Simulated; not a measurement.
# C2H7AlClN: one molecule under many settings, part 2 of 2

Gaussian basis; the settings change from run to run.

## Step 7: wB97M-V/aug-cc-pVTZ

Options: atoms shaken by 0.08 Å.

The input, in.yaml:

```yaml
crystal:
  periodic: [false, false, false]
  atoms:
    - {symbol: C, position_ang: [-1.535022, 0.841386, 0.826970]}
    - {symbol: N, position_ang: [-0.095023, 1.195005, 0.561119]}
    - {symbol: Al, position_ang: [1.031026, 0.282162, -0.292431]}
    - {symbol: C, position_ang: [0.980418, -1.586238, -0.770941]}
    - {symbol: Cl, position_ang: [2.849744, 1.349396, -0.775217]}
    - {symbol: H, position_ang: [-2.288331, 1.329136, 0.407390]}
    - {symbol: H, position_ang: [-1.579336, -0.343168, 0.609878]}
    - {symbol: H, position_ang: [-1.603331, 0.874624, 1.949468]}
    - {symbol: H, position_ang: [0.007975, 2.187947, 0.557864]}
    - {symbol: H, position_ang: [1.013757, -1.661023, -2.053252]}
    - {symbol: H, position_ang: [-0.029011, -2.053601, -0.671306]}
    - {symbol: H, position_ang: [1.617213, -2.245723, -0.416669]}
basis:
  gaussian: {orbitals: aug-cc-pVTZ}
hamiltonian: {xc: {name: wB97M-V}}
output: {forces: true}
```

Run with:

```
$ dft run in.yaml --threads 4 --pin off --events-out ev --progress --plain --max-ram 10444MiB
```

The log of the run, cut to the lines that bear on the results:

```text
Functional definition: wB97M-V
  name "wB97M-V"
  cite "Mardirossian & Head-Gordon, J. Chem. Phys. 144, 214110 (2016) doi:10.1063/1.4952647"
  cite "Becke, J. Chem. Phys. 107, 8554 (1997) doi:10.1063/1.475007"
  cite "Vydrov & Van Voorhis, J. Chem. Phys. 133, 244103 (2010) doi:10.1063/1.3521275"
  # Of w^i u^j: cxij and so on, Table III.
[...]
  gx(w, u) = 1 - cx + cx01*u + cx10*w
  gss(w, u) = css00 + css04*u^4 + css10*w + css20*w^2 + css43*w^4*u^3
  gos(w, u) = cos00 + cos10*w + (cos20 + cos21*u)*w^2 + (cos60 + cos61*u)*w^6
[...]
      + integral(e_c_pw_mod_opposite_spin*gos(b97_w_opposite, b97_u_opposite)) + vv10(b, c)
1752 factors; their error is unknown
652 factors; integrals over basis functions are off by at most 2.7e-5 eV
[...]
Atom 2 at     1.031026     0.282162    -0.292431 Å, force     2.628683    -1.283305    -1.304608 eV/Å
Atom 3 at     0.980418    -1.586238    -0.770941 Å, force    -4.541939     2.134363    -5.491717 eV/Å
Atom 4 at     2.849744     1.349396    -0.775217 Å, force    -0.441218    -0.203938     0.099755 eV/Å
Atom 5 at    -2.288331     1.329136     0.407390 Å, force    -2.760184     2.301279    -2.249965 eV/Å
Atom 6 at    -1.579336    -0.343168     0.609878 Å, force    -0.411190     2.690565     0.268319 eV/Å
Atom 7 at    -1.603331     0.874624     1.949468 Å, force    -0.572004     0.093333    -1.003596 eV/Å
Atom 8 at     0.007975     2.187947     0.557864 Å, force     0.258628     0.574478     0.237569 eV/Å
Atom 9 at     1.013757    -1.661023    -2.053252 Å, force     0.387933     0.375316     3.499457 eV/Å
Atom 10 at    -0.029011    -2.053601    -0.671306 Å, force     0.506368     0.472475     0.368409 eV/Å
Atom 11 at     1.617213    -2.245723    -0.416669 Å, force     3.402404    -2.924987     1.625070 eV/Å
Dipole moment:    -0.643339    -0.137221     0.101839 e Å
```

Run time: 33 s. Hardware: 4 threads of Arm Neoverse V1, shared host; peak memory 2.5 GiB.

Largest force 8.362 eV/Å, dipole 3.20 D.

## Step 8: PBE/def2-SVP

This run has charge +1, multiplicity 2, restricted open-shell orbitals, the search for lower states set to full.

The input, in.yaml:

```yaml
crystal:
  periodic: [false, false, false]
  atoms:
    - {symbol: C, position_ang: [-1.496809, 0.749895, 0.896260]}
    - {symbol: N, position_ang: [-0.182444, 1.176994, 0.468142]}
    - {symbol: Al, position_ang: [1.062592, 0.253305, -0.369084]}
    - {symbol: C, position_ang: [0.878936, -1.602885, -0.893025]}
    - {symbol: Cl, position_ang: [2.834519, 1.316362, -0.787220]}
    - {symbol: H, position_ang: [-2.298113, 1.331044, 0.424786]}
    - {symbol: H, position_ang: [-1.658448, -0.296389, 0.625565]}
    - {symbol: H, position_ang: [-1.626057, 0.824184, 1.982481]}
    - {symbol: H, position_ang: [0.000341, 2.141362, 0.702950]}
    - {symbol: H, position_ang: [1.000436, -1.712890, -1.974500]}
    - {symbol: H, position_ang: [-0.092421, -2.020923, -0.618563]}
    - {symbol: H, position_ang: [1.654467, -2.215257, -0.423892]}
basis:
  gaussian: {orbitals: def2-SVP}
total_charge: 1
magnetization: {spin_polarized: false, initial_magnetization: 1}
hamiltonian: {xc: {name: PBE}}
scf: {lower_state_search: full}
output: {forces: true}
```

Same command.

The log of the run, cut to the lines that bear on the results:

```text
Functional definition: PBE
  name "PBE"
  cite "Perdew, Burke & Ernzerhof, Phys. Rev. Lett. 77, 3865 (1996) doi:10.1103/PhysRevLett.77.3865"
  parent pbe
[...]
1282 factors; their error is unknown
[...]
mean field -22769.38413485 eV, -836.7594333129 hartree, gradient 2.9e-6 eV, S^2 0.750000; 18 other end points of the search recorded, 0 dependent functions left out
[...]
reference -22769.38417588 eV, -836.7594348207 hartree; 28, 27 occupied and 85, 86 virtual orbitals, 1282 factors
Total energy: -22769.38417588 eV, -836.7594348207 hartree
Atom 0 at    -1.496809     0.749895     0.896260 Å, force     1.174737    -0.733654    -0.600094 eV/Å
Atom 1 at    -0.182444     1.176994     0.468142 Å, force    -2.806056     0.672425     1.142816 eV/Å
Atom 2 at     1.062592     0.253305    -0.369084 Å, force     2.329772    -2.076266    -1.679203 eV/Å
Atom 3 at     0.878936    -1.602885    -0.893025 Å, force    -0.205938     0.465746     0.329211 eV/Å
Atom 4 at     2.834519     1.316362    -0.787220 Å, force    -0.127128     0.268294     0.128627 eV/Å
Atom 5 at    -2.298113     1.331044     0.424786 Å, force    -0.432062     0.728650    -0.168561 eV/Å
Atom 6 at    -1.658448    -0.296389     0.625565 Å, force    -0.048572    -0.472811    -0.144346 eV/Å
Atom 7 at    -1.626057     0.824184     1.982481 Å, force    -0.087602     0.404918     0.719398 eV/Å
Atom 8 at     0.000341     2.141362     0.702950 Å, force     0.208360     1.156476     0.426260 eV/Å
Atom 9 at     1.000436    -1.712890    -1.974500 Å, force     0.085594     0.086444    -0.570224 eV/Å
Atom 10 at    -0.092421    -2.020923    -0.618563 Å, force    -0.498386    -0.259427     0.140602 eV/Å
Atom 11 at     1.654467    -2.215257    -0.423892 Å, force     0.407280    -0.240794     0.275514 eV/Å
Dipole moment:    -1.135311     0.136081     0.524374 e Å
```

Wall time 16 s (4 threads of Arm Neoverse V1, shared host); peak memory 0.29 GiB.

Largest force 3.544 eV/Å.

## Step 9: wB97/aug-cc-pVDZ

Edit in.yaml of step 8 so:

```diff
@@ -16,7 +16,4 @@
 basis:
-  gaussian: {orbitals: def2-SVP}
-total_charge: 1
-magnetization: {spin_polarized: false, initial_magnetization: 1}
-hamiltonian: {xc: {name: PBE}}
-scf: {lower_state_search: full}
+  gaussian: {orbitals: aug-cc-pVDZ}
+hamiltonian: {xc: {name: wB97}}
 output: {forces: true}
```

Same command.

The log of the run, cut to the lines that bear on the results:

```text
Functional definition: wB97
  name "wB97"
  cite "Chai & Head-Gordon, J. Chem. Phys. 128, 084106 (2008) doi:10.1063/1.2834918"
  cite "Becke, J. Chem. Phys. 107, 8554 (1997) doi:10.1063/1.475007"
[...]
  # The coefficients of nought are those of the uniform gas.
[...]
      + integral(e_c_pw_opposite_spin*poly(b97_u_opposite, 1, cos1, cos2, cos3, cos4))
1803 factors; their error is unknown
941 factors; integrals over basis functions are off by at most 1.5e-5 eV
[...]
mean field -22800.41579534 eV, -837.8998258020 hartree, gradient 2.4e-5 eV, S^2 0.000000; 0 other end points of the search recorded, 0 dependent functions left out
[...]
reference -22800.41577144 eV, -837.8998249234 hartree; 28, 28 occupied and 158, 158 virtual orbitals, 1803 factors
Total energy: -22800.41577144 eV, -837.8998249234 hartree
[...]
Atom 2 at     1.062592     0.253305    -0.369084 Å, force     0.049013    -0.467633    -0.172886 eV/Å
Atom 3 at     0.878936    -1.602885    -0.893025 Å, force     0.047535     0.220809     0.051058 eV/Å
Atom 4 at     2.834519     1.316362    -0.787220 Å, force     0.308765     0.193866    -0.070068 eV/Å
Atom 5 at    -2.298113     1.331044     0.424786 Å, force    -0.160227     0.121005    -0.103753 eV/Å
Atom 6 at    -1.658448    -0.296389     0.625565 Å, force    -0.030725    -0.272001    -0.075182 eV/Å
Atom 7 at    -1.626057     0.824184     1.982481 Å, force    -0.018415     0.014149     0.225002 eV/Å
Atom 8 at     0.000341     2.141362     0.702950 Å, force     0.008169     0.189109     0.057981 eV/Å
Atom 9 at     1.000436    -1.712890    -1.974500 Å, force     0.024609    -0.040270    -0.248436 eV/Å
Atom 10 at    -0.092421    -2.020923    -0.618563 Å, force    -0.235859    -0.105858     0.065347 eV/Å
Atom 11 at     1.654467    -2.215257    -0.423892 Å, force     0.172670    -0.153500     0.102323 eV/Å
Dipole moment:    -0.442494    -0.179275     0.132488 e Å
```

Wall time 8.5 s (4 threads of Arm Neoverse V1, shared host); peak memory 0.55 GiB.

Largest force 0.501 eV/Å, dipole 2.38 D.

## Step 10: wB97/6-31++G**

Options: charge +1, multiplicity 2, density fitting with cc-pVTZ-jkfit.

Edit in.yaml of step 9 so:

```diff
@@ -16,3 +16,5 @@
 basis:
-  gaussian: {orbitals: aug-cc-pVDZ}
+  gaussian: {orbitals: "6-31++G**", fitting: {mean_field: cc-pVTZ-jkfit}}
+total_charge: 1
+magnetization: {spin_polarized: true, initial_magnetization: 1}
 hamiltonian: {xc: {name: wB97}}
```

Same command.

The log of the run, cut to the lines that bear on the results:

```text
Functional definition: wB97
  name "wB97"
  cite "Chai & Head-Gordon, J. Chem. Phys. 128, 084106 (2008) doi:10.1063/1.2834918"
  cite "Becke, J. Chem. Phys. 107, 8554 (1997) doi:10.1063/1.475007"
[...]
  # The coefficients of nought are those of the uniform gas.
[...]
      + integral(e_c_pw_opposite_spin*poly(b97_u_opposite, 1, cos1, cos2, cos3, cos4))
689 factors; integrals over basis functions are off by at most 1.9e-1 eV
689 factors; integrals over basis functions are off by at most 3.5e-3 eV
[...]
mean field -22790.26364353 eV, -837.5267411041 hartree, gradient 2.3e-5 eV, S^2 0.754910; 0 other end points of the search recorded, 0 dependent functions left out
[...]
reference -22790.26362101 eV, -837.5267402766 hartree; 28, 27 occupied and 117, 118 virtual orbitals, 689 factors
Total energy: -22790.26362101 eV, -837.5267402766 hartree
[...]
Atom 2 at     1.062592     0.253305    -0.369084 Å, force     3.926473    -2.400053    -2.473233 eV/Å
Atom 3 at     0.878936    -1.602885    -0.893025 Å, force    -0.414569     0.432192     0.319512 eV/Å
Atom 4 at     2.834519     1.316362    -0.787220 Å, force    -0.948497    -0.117444     0.370643 eV/Å
Atom 5 at    -2.298113     1.331044     0.424786 Å, force     0.064536     0.499215    -0.026694 eV/Å
Atom 6 at    -1.658448    -0.296389     0.625565 Å, force     0.100312    -0.060765    -0.062904 eV/Å
Atom 7 at    -1.626057     0.824184     1.982481 Å, force     0.172342     0.418053     0.223248 eV/Å
Atom 8 at     0.000341     2.141362     0.702950 Å, force     0.099385     0.882355     0.243970 eV/Å
Atom 9 at     1.000436    -1.712890    -1.974500 Å, force     0.007620     0.078949    -0.093719 eV/Å
Atom 10 at    -0.092421    -2.020923    -0.618563 Å, force    -0.081999    -0.211772    -0.034350 eV/Å
Atom 11 at     1.654467    -2.215257    -0.423892 Å, force     0.083573     0.018722     0.086439 eV/Å
Dipole moment:    -1.526576     0.176332     0.715595 e Å
```

It took 10 s on 4 threads of Arm Neoverse V1, shared host; peak memory 0.54 GiB.

Largest force 5.224 eV/Å, ⟨S²⟩ 0.755.

## Step 11: The runs in one table

```tsv
level	charge	multiplicity	geometry	functions	energy (eV)	time
CAM-B3LYP/6-31G	0	1	relaxed	67	-22796.343	4.1 s
BLYP/def2-TZVPP	0	1	relaxed	275	-22847.680	2.8 s
wB97X/aug-cc-pVTZ	-1	2	relaxed	399	-22801.551	6.9 min
PBEsol/aug-cc-pVDZ	0	1	shaken	186	-22739.324	3 s
revPBE0/def2-mTZVP	-1	2	shaken	122	-22795.306	3.1 s
wB97M-V/aug-cc-pVTZ	0	1	shaken	399	-22798.811	33 s
PBE/def2-SVP	1	2	relaxed	113	-22769.384	16 s
wB97/aug-cc-pVDZ	0	1	relaxed	186	-22800.416	8.5 s
wB97/6-31++G**	1	2	relaxed	145	-22790.264	10 s
```

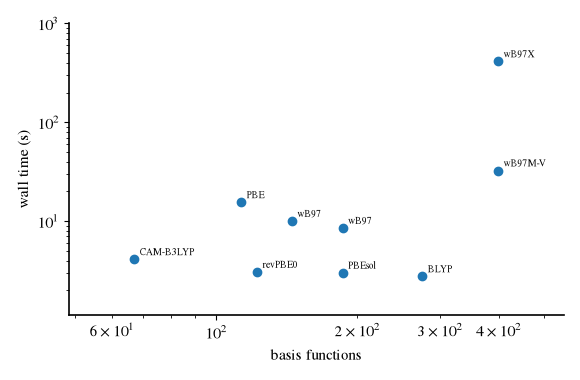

Wall time against the number of basis functions (shared host).

## Step 12: Outcome

The summary covers parts 1 to 2.

| quantity | value |
| --- | --- |
| runs | 9 |
| quickest | BLYP/def2-TZVPP, 2.8 s |
| slowest | wB97X/aug-cc-pVTZ, 6.9 min |
| spread of total energies, same state and geometry | 51.3 eV |
| dipole, same state and geometry | 2.38 to 3.32 D |

In words: wB97X/aug-cc-pVTZ took 150 times as long as BLYP/def2-TZVPP. The jobs differ in tasks and options as well as level. The totals spread over 51 eV; they can't be compared across methods or bases. Some of these runs are scalar-relativistic and others not, which shifts the totals of all-electron atoms past neon by several eV an atom and more; core potentials, where a basis has them, take the core out of the total altogether. At the PBE0-D4/def2-TZVP geometry and in the same state, the sound runs without point charges leave forces up to 1.41 eV/Å (CAM-B3LYP/6-31G), against 8.4 eV/Å where the atoms were moved.
